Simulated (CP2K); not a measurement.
**GFN2-xTB run of CO (SMILES [C-]#[O+])**

What is the vertical ionisation energy of CO at GFN2-xTB? 

Program for the calculation: CP2K 2026.2.

8 further runs of the same task are left out: 8 that didn't finish.

**The experiment to reproduce.**

NIST CCCBDB quotes, for the gas: vertical ionisation energy 14.01 eV.

How close the calculation comes is told below.

## (1) The system as given

CO has 2 atoms, charge 0, and is taken as a singlet. As SMILES, `[C-]#[O+]`. The shape is that of a PBE0-D4/def2-TZVP optimisation.

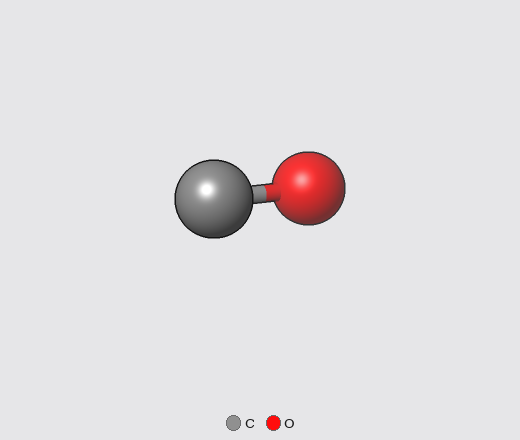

The structure, seen from a chosen angle (carbon grey, oxygen red).

## (2) The energy at GFN2-xTB

calc.inp

```
&GLOBAL
  PROJECT_NAME calc
  RUN_TYPE ENERGY
  PRINT_LEVEL MEDIUM
&END GLOBAL

&FORCE_EVAL
  METHOD Quickstep
  &DFT
    &QS
      METHOD XTB
      EPS_DEFAULT 1.0E-10
      &XTB
        GFN_TYPE TBLITE
        &TBLITE
          METHOD GFN2
        &END TBLITE
        CHECK_ATOMIC_CHARGES F
      &END XTB
    &END QS
    &POISSON
      PERIODIC NONE
      POISSON_SOLVER ANALYTIC
    &END POISSON
    &SCF
      SCF_GUESS ATOMIC
      EPS_SCF 1.0E-06
      MAX_SCF 150
      ADDED_MOS 4
      &DIAGONALIZATION
        ALGORITHM STANDARD
      &END DIAGONALIZATION
      &MIXING
        METHOD DIRECT_P_MIXING
        ALPHA 0.4
      &END MIXING
    &END SCF
    &PRINT
      &MOMENTS
        PERIODIC F
        REFERENCE COM
        MAX_MOMENT 1
      &END MOMENTS
      &MO ON
        ENERGIES T
        OCCUPATION_NUMBERS T
        NDIGITS 6
        &EACH
          QS_SCF 0
        &END EACH
        ADD_LAST NUMERIC
      &END MO
      &HIRSHFELD OFF
      &END HIRSHFELD
    &END PRINT
  &END DFT
  ! atoms, cell and kinds
  &SUBSYS
    ! vacuum box
    &CELL
      ABC 9 8.3 8.5
      PERIODIC NONE
    &END CELL
    &COORD
      C      0.479900    -0.155100     0.247200
      O     -0.479900     0.155100    -0.247200
    &END COORD
    &TOPOLOGY
      &CENTER_COORDINATES
      &END CENTER_COORDINATES
    &END TOPOLOGY
  &END SUBSYS
&END FORCE_EVAL
```

On the command line:

```console
$ OMP_NUM_THREADS=1 cp2k.psmp -i calc.inp > calc.out 2>&1
```

Standard output:

```text
CP2K| version string:                                       CP2K version 2026.2
[...]
 GLOBAL| Method name                                                        CP2K
[...]
 GLOBAL| Run type                                                         ENERGY
[...]
                             - Atoms:                                          2
[...]
                             - Spherical basis functions:                      8
[...]
 Number of electrons:                                                         10
[...]
  *** SCF run converged in    12 steps ***
[...]
  Fermi energy:                                                -0.31323393301652
[...]
 TB_DIPOLE| Moment [Debye]          0.22210594      -0.07178294       0.11440840
 TB_DIPOLE| Derivative [a.u.]       0.00000000       0.00000000       0.00000000
[...]
 ENERGY| Total FORCE_EVAL ( QS ) energy [hartree]             -6.121813438646853
[...]
```

It took 1.1 s on 1 thread of Intel Xeon Platinum 8259CL at 2.50GHz (Skylake/Cascade Lake), shared host; peak memory 0.19 GiB.

## (3) The doublet cation, same level

molecule.inp

```
&global
    project molecule
    run_type ENERGY
    print_level MEDIUM
&end global

&force_eval
    method QUICKSTEP
    &dft
        charge 1
        multiplicity 2
        uks T
        &qs
            method XTB
            eps_default 1.0E-10
            &xtb
                gfn_type TBLITE
                &tblite
                    method GFN2
                &end tblite
                check_atomic_charges F
            &end xtb
        &end qs
        &poisson
            periodic NONE
            poisson_solver ANALYTIC
        &end poisson
        &scf
            scf_guess ATOMIC
            eps_scf 1.0E-06
            max_scf 150
            added_mos 4
            &diagonalization
                algorithm STANDARD
            &end diagonalization
            &mixing
                method DIRECT_P_MIXING
                alpha 0.4
            &end mixing
            &smear ON
                method FERMI_DIRAC
                electronic_temperature [K] 300
                fixed_magnetic_moment 1.0
            &end smear
        &end scf
        &print
            &moments
                periodic F
                reference COM
                max_moment 1
            &end moments
            &mo ON
                energies T
                occupation_numbers T
                ndigits 6
                &each
                    qs_scf 0
                &end each
                add_last NUMERIC
            &end mo
            &hirshfeld OFF
            &end hirshfeld
        &end print
    &end dft
    &subsys
        &cell
            abc 9 8.3 8.5
            periodic NONE
        &end cell
        &coord
            C      0.479900    -0.155100     0.247200
            O     -0.479900     0.155100    -0.247200
        &end coord
        &topology
            &center_coordinates
            &end center_coordinates
        &end topology
    &end subsys
&end force_eval
```

On the command line:

```console
$ OMP_NUM_THREADS=1 cp2k.psmp -i molecule.inp -o molecule.out
```

Standard output:

```text
CP2K| version string:                                       CP2K version 2026.2
[...]
 GLOBAL| Method name                                                        CP2K
[...]
 GLOBAL| Run type                                                         ENERGY
[...]
                             - Atoms:                                          2
[...]
                             - Spherical basis functions:                      8
[...]
 Number of electrons:                                                          5
[...]
  *** SCF run converged in    16 steps ***
[...]
  Fermi energy:                                                -0.83838588837346
[...]
 TB_DIPOLE| Moment [Debye]          0.60350373      -0.19504778       0.31086919
 TB_DIPOLE| Derivative [a.u.]       0.00000000       0.00000000       0.00000000
[...]
 ENERGY| Total FORCE_EVAL ( QS ) energy [hartree]             -5.449791655381433
[...]
```

Run time: 1.1 s. Hardware: 1 thread of Intel Xeon Platinum 8259CL at 2.50GHz (Skylake/Cascade Lake), shared host; peak memory 0.19 GiB.

## (4) Results

Level: GFN2-xTB.

```
                                             quantity         value
                             singlet CO: total energy   -6.12181 Eh
singlet CO: dipole moment (from atomic charges alone)        0.26 D
                              singlet CO: HOMO energy     -12.84 eV
                              singlet CO: LUMO energy      -7.59 eV
                            singlet CO: HOMO–LUMO gap       5.25 eV
                        singlet CO: dispersion energy  -0.68 kJ/mol
                         doublet cation: total energy   -5.44979 Eh
   doublet cation: HOMO energy (highest over α and β)     -24.97 eV
    doublet cation: LUMO energy (lowest over α and β)     -23.76 eV
                    doublet cation: dispersion energy  -0.45 kJ/mol
   vertical ionisation energy (to the doublet cation)     18.287 eV
```

In words: The vertical ionisation energy comes to 18.29 eV (1764 kJ/mol). The measured vertical value is 14.01 eV (NIST CCCBDB): this level is 4.28 eV (31 %) too high. xTB total energies overstate such differences by several eV unless an empirical shift is taken off; none is applied here. The dipole (singlet CO) comes from point charges on the atoms alone, without atomic dipoles, so it is partial.
